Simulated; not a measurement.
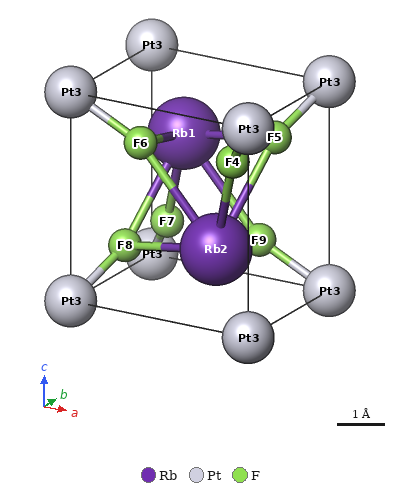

The input geometry (ball-and-stick view of the cell of the calculation, seen slightly off an axis; atoms are numbered from 1 in the order of the input).

**Rb$_{2}$PtF$_{6}$: single-point calculation**

Rb$_{2}$PtF$_{6}$ (9 atoms in the cell), computed with DFT PBE, scalar-relativistic, plane waves, PAW, no spin polarisation.

The structure derives from a Materials Project entry. Figures and captions count atoms from 1; the log counts them from 0 in places.

## Input
```yaml
crystal:
  lattice:
    - [5.7205457093, 0.0, 0.0]
    - [-2.8602728547, 4.9541379078, 0.0]
    - [0.0, 0.0, 4.6013320125]
  atoms:
    - { symbol: Rb, position: [0.33333333, 0.66666667, 0.71097632] }
    - { symbol: Rb, position: [0.66666667, 0.33333333, 0.28902368] }
    - { symbol: Pt, position: [0.0, 0.0, 0.0] }
    - { symbol: F, position: [0.83977076, 0.16022924, 0.77721968] }
    - { symbol: F, position: [0.83977076, 0.67954152, 0.77721968] }
    - { symbol: F, position: [0.32045848, 0.16022924, 0.77721968] }
    - { symbol: F, position: [0.16022924, 0.83977076, 0.22278032] }
    - { symbol: F, position: [0.16022924, 0.32045848, 0.22278032] }
    - { symbol: F, position: [0.67954152, 0.83977076, 0.22278032] }
basis:
  ecutwfc: 420
  fft_grid_basis: typed
kpoints:
  mp_grid: { grid: [6, 6, 6] }
hamiltonian:
  xc: pbe
  pseudopotentials: { kind: paw }
scf:
  occupations: { method: gaussian, width: 0.05 }
output:
  forces: true
  stress: true
  eigenvalues: true
  bader: true
  write_density: true
  volumetric_format: npy
  elf: true
```

Hardware: 2 threads of Arm Neoverse V1, 112 GiB of memory available, shared host.

Command:
```bash
dft run input.yaml --threads 2 --pin off --max-ram 4096MiB --backend cpu --events-out ev --progress --plain --runs-dir out
```

## Log
```
Engine: dft, aarch64-unknown-linux-gnu
Pseudopotentials: kind: paw
Pseudopotential: Rb, paw, valence charge 9, recommended cutoff 420 eV (normal), Rb.paw
Pseudopotential: Pt, paw, valence charge 18, recommended cutoff 420 eV (normal), Pt.paw
Pseudopotential: F, paw, valence charge 7, recommended cutoff 420 eV (normal), F.paw
Functional definition: PBE
  parameter kappa = 0.804
  parameter beta = 0.06672455060314922
  exchange = pbe_x(kappa = kappa, mu = beta*pi^2/3)
  correlation = pbe_c(beta = beta)
Crystal: 9 atoms, lattice volume = 130.403 Å³
Basis set: ecut = 420 eV, 2583 PW (Γ), exchange–correlation on 80×80×64 points (8 copies of the dense FFT grid, shifted against one another)
Bands: 48, of which v1, the nominal top of the filled ones, is band 39 counted from 1 (38 counted from 0)
Symmetry: 12 space group operations
Space group: P-3m1 (ITA 164), of the structure as read, at distance tolerance 5.1e-5 Å
k-points: 34 of 216
Non-local potential: Rb, projectors of the file, l = 0: 3, l = 1: 2, l = 2: 2
Non-local potential: Pt, projectors of the file, l = 0: 3, l = 1: 2, l = 2: 2, l = 3: 1
Non-local potential: F, projectors of the file, l = 0: 2, l = 1: 2, l = 2: 1
PAW form: soft (Blöchl's): semilocal exchange-correlation on the pseudo side does not see the compensation charge
PAW one-centre angular grid: Rb, 110 points (default); XC on 64 Gauss nodes
PAW one-centre angular grid: Pt, 590 points (default); XC on 64 Gauss nodes
PAW one-centre angular grid: F, 110 points (default); XC on 64 Gauss nodes
Initial density: superposition of atomic densities (neutral atoms: chi_scale 0, normalization atom), corrected by the library's trained network
Initial wavefunctions: pseudopotential atomic-orbital guess
Functional: x = pbe(κ = 0.804, μ = 0.2195149727645171), c = pbe(β = 0.06672455060314922)
SCF iter   1: F=—  HF=-23909.858689 eV  |F-HF|=—  |Δ(HF+E_count)|=         —  Δρ=2.23e-3  dr2=4.32e-3  ethr=1.77e-3  ⟨swp⟩=6.8  Hψ=6588  notcnv=0  defer=21
preconditioner: auto → Resta (q_TF=auto, 2.504 Å⁻¹)  ε∞=3.6  [insulator: Δε(μ)=3.156 eV  Ē_g=16.842 eV  σ=0.050 eV  W_gap=1.00  n_scr=26 (ndim 8)  ℏωp=27.2 eV  f_vac=0.049  D(μ)=0.00/eV (n_scr^D=0)  ε∞_Penn≈3.6]
SCF iter   2: F=—  HF=-23909.862939 eV  |F-HF|=—  |Δ(HF+E_count)|=   4.25e-3  Δρ=1.10e-3  dr2=7.69e-4  ethr=5.54e-6  ⟨swp⟩=2.3  Hψ=3266  notcnv=0  defer=60
SCF iter   3: F=—  HF=-23909.863222 eV  |F-HF|=—  |Δ(HF+E_count)|=   2.83e-4  Δρ=3.63e-4  dr2=1.41e-4  ethr=9.85e-7  ⟨swp⟩=2.5  Hψ=2597  notcnv=0  defer=60
SCF iter   4: F=—  HF=-23909.863261 eV  |F-HF|=—  |Δ(HF+E_count)|=   3.88e-5  Δρ=7.25e-5  dr2=7.02e-6  ethr=1.81e-7  ⟨swp⟩=2.3  Hψ=2464  notcnv=0  defer=60
SCF iter   5: F=—  HF=-23909.863271 eV  |F-HF|=—  |Δ(HF+E_count)|=   9.82e-6  Δρ=1.25e-5  dr2=1.66e-7  ethr=8.99e-9  ⟨swp⟩=2.1  Hψ=2420  notcnv=0  defer=60
SCF iter   6: F=-23909.863271 eV  HF=-23909.863271 eV  |F-HF|=1.24e-8  |Δ(HF+E_count)|=   2.65e-7  Δρ=5.90e-6  dr2=3.12e-8  ethr=1.28e-10  ⟨swp⟩=10.7  Hψ=7262  notcnv=0
SCF 1 converged in 6 iterations: F = -23909.863271 eV  dr2 = 3.12e-8
  greatest PAW one-centre occupation: 1.000 electrons in one spin orbital (limit 2), on the Pt atom at site 2 (counted from 0), in its partial waves of l = 0
```

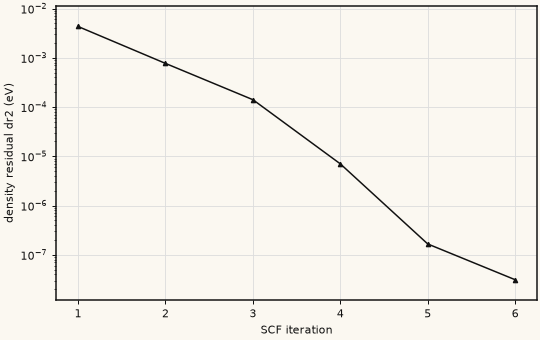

Convergence of the self-consistent field: density residual dr2 against the SCF iteration. The residual falls at every step.

```
SCF converged after 6 iterations
Free energy (F): -23909.863271 eV
Harris-Foulkes:  -23909.863271 eV  (|F-HF|=1.24e-8)
Internal energy: -23909.863271 eV  (E = F + TS)
E sigma→0 (E₀):  -23909.863271 eV
Fermi energy:    7.565291 eV
--- Per-component energies (eV) ---
  E_band       = -669.816126
  E_kinetic    = 2269.819318
  E_local      = -7817.995088  (includes V_loc(G=0)·N_el)
  E_nonlocal   = 989.036548
  E_hartree    = 2920.314079
  E_xc         = -1004.370002
  E_vxc        = -1193.907676  (∫ρ·V_xc dr)
  E_paw        = -15892.809378  (= ΣΔE_a)
  E_vpaw       = -757.406729  (= ΣTr[D̂ρ^β])
  E_aug_tail   = 0.012227  (compensation charges beyond the density's cutoff)
  E_ewald      = -5373.870974
  E_smearing   = -0.000000  (= −TS)
  E_closure    = 0.000000  (closes the sum)
  Σ components = -23909.863271   (vs F -23909.863271, Δ=0.00e0)
--- Forces (eV/Å), atoms counted from 1 ---
  atom   1  Rb     0.00000000     0.00000000    -0.04873444
  atom   2  Rb    -0.00000000    -0.00000000     0.04873444
  atom   3  Pt     0.00000000    -0.00000000     0.00000000
  atom   4  F     -1.26031363     0.72764241    -0.98183992
  atom   5  F      0.00000000    -1.45528482    -0.98183992
  atom   6  F      1.26031363     0.72764241    -0.98183992
  atom   7  F      1.26031363    -0.72764241     0.98183992
  atom   8  F     -0.00000000     1.45528482     0.98183992
  atom   9  F     -1.26031363    -0.72764241     0.98183992
  max |Σ_I F_I| component: 2.22e-16 eV/Å
--- Stress (GPa, compression-positive) ---
       15.487073      -0.000000      -0.000000
       -0.000000      15.487073      -0.000000
       -0.000000      -0.000000      13.462171
  P = ⅓ Tr σ = 14.8121 GPa (148.121 kbar)
--- Band table (eV; the first three rows and the last of 34) ---
  k-point 0: bands = ["-93.1242", "-47.4254", "-47.4254", "-47.2429", "-18.2473", "-17.9461", "-16.7741", "-16.4688", "-16.4688", "-16.2466", "-16.2466", "-16.1382", "-2.7713", "-2.7713", "-2.6014", "-2.1249", "-2.1249", "-2.0334", "-0.7631", "-0.7631", "-0.2953", "0.3456", "0.6489", "0.6489", "1.3258", "1.5273", "1.5273", "2.7103", "2.7103", "2.7378", "3.1375", "3.1375", "3.3473", "3.4659", "3.4659", "3.5305", "5.6541", "5.8170", "5.8170", "9.5238", "9.5238", "11.7625", "14.9675", "15.4535", "15.4535", "15.6565", "15.6565", "15.8910"]
  k-point 1: bands = ["-93.1242", "-47.4253", "-47.4253", "-47.2429", "-18.2142", "-17.9515", "-16.7946", "-16.4823", "-16.4823", "-16.2313", "-16.2313", "-16.1546", "-2.7440", "-2.7440", "-2.5348", "-2.2093", "-2.2093", "-2.1321", "-0.7692", "-0.7692", "-0.2233", "0.3553", "0.6166", "0.6166", "1.4369", "1.5987", "1.5987", "2.7678", "2.8002", "2.8002", "3.0930", "3.1119", "3.1119", "3.4941", "3.4941", "3.4967", "5.6990", "5.7939", "5.7939", "9.5108", "9.5108", "12.1446", "14.8165", "14.8165", "14.9963", "15.5890", "15.5890", "16.6549"]
  k-point 2: bands = ["-93.1242", "-47.4253", "-47.4253", "-47.2430", "-18.1319", "-17.9761", "-16.8395", "-16.5051", "-16.5051", "-16.2049", "-16.2049", "-16.1859", "-2.6672", "-2.6672", "-2.4082", "-2.3850", "-2.3850", "-2.2909", "-0.8038", "-0.8038", "-0.2011", "0.5770", "0.5770", "0.5853", "1.5560", "1.7243", "1.7243", "2.6012", "2.8377", "3.0002", "3.0002", "3.0799", "3.0799", "3.4180", "3.5125", "3.5125", "5.7452", "5.7452", "5.7708", "9.4748", "9.4748", "13.0890", "14.4701", "14.4701", "14.8841", "15.1996", "15.1996", "17.2665"]
  k-point 33: bands = ["-93.1242", "-47.4253", "-47.4253", "-47.2431", "-17.9997", "-17.9997", "-16.8505", "-16.5556", "-16.5556", "-16.2337", "-16.2337", "-16.1782", "-2.5922", "-2.5922", "-2.3587", "-2.1598", "-2.1598", "-2.1226", "-0.7271", "-0.7271", "-0.0363", "0.2430", "0.2430", "0.7959", "1.4938", "1.4938", "1.7372", "2.5972", "2.5972", "2.6081", "2.6156", "3.1393", "3.1393", "3.1941", "3.4069", "3.4069", "5.7563", "5.7563", "5.9809", "9.3171", "9.3171", "14.7154", "15.3247", "15.3247", "15.3518", "15.7647", "16.3214", "16.3214"]
--- Bader charges: 9 sites ---
  site symbol  charge [e]  shift [e]
     0     Rb      0.9079     0.0000
     1     Rb      0.9079     0.0000
     2     Pt      1.9739     0.0155
     3      F     -0.6316     0.0026
     4      F     -0.6316     0.0026
     5      F     -0.6316     0.0026
     6      F     -0.6316     0.0026
     7      F     -0.6316     0.0026
     8      F     -0.6316     0.0026
  estimated error of the sums over rays = 1.9e-4 e
```

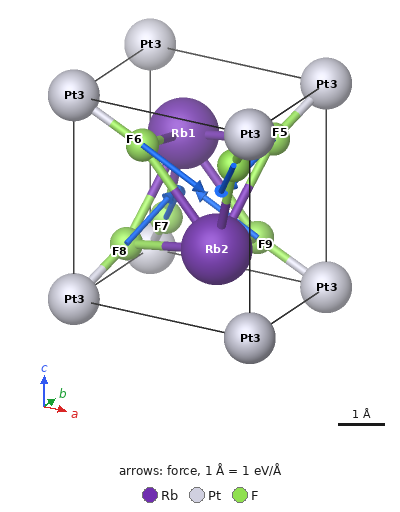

Forces on the atoms as blue arrows (ball-and-stick view of the cell of the calculation, seen slightly off an axis; atoms are numbered from 1 in the order of the input); the smallest are left out. The largest act on all 6 F atoms (1.76 eV/Å). The geometry is not a stationary point of this energy.

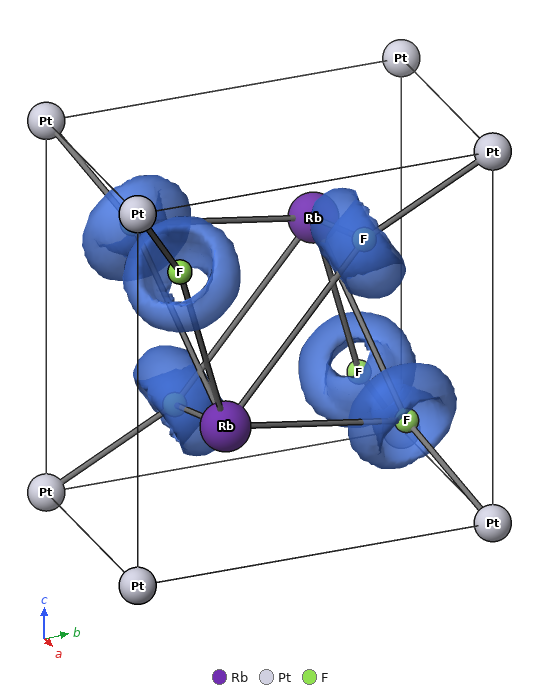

Isosurface of the ELF at 0.8 (blue), seen slightly off an axis. Core shells and regions of very low density are left out. Sticks mark near contacts. The outline is the cell set on symmetry axes. Profiles from the grid: Pt–F (1.89 Å): the ELF is about 0.15 at the midpoint. Rb–F (2.83 Å): the ELF is about 0.05 at the midpoint (a closed-shell, largely ionic contact). In a PAW calculation such maps are meaningful between the atoms, not at the nuclei.

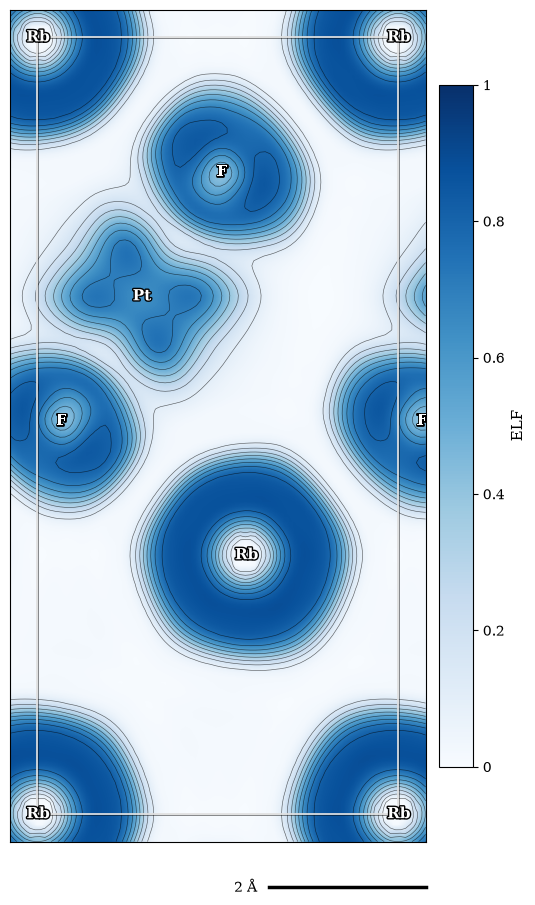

Electron localisation function on the (110) plane of the conventional cell. Pt–F (1.89 Å): the ELF is about 0.15 at the midpoint. The strong features right at Rb and Pt lie inside the PAW spheres (semicore, d or f shells) and say nothing about bonding.

## Summary

| quantity | value |
| --- | --- |
| outcome | converged |
| space group (tolerance 0.01 Å) | P-3m1 (164) |
| electrons treated | 78 |
| free energy | −23909.8633 eV |
| Fermi energy | 7.565 eV |
| gap on the k-point mesh | 3.17 eV |
| pressure | 14.81 GPa |
| largest force (length of the vector) | 1.756 eV/Å |
| wall time | 36 s (CPU time 70 s) |
| peak memory | 0.48 GiB |

## Remarks

Spin–orbit coupling is left out, which matters for Pt. The cell is under a pressure of 14.8 GPa at this level, so it is not at its equilibrium volume.
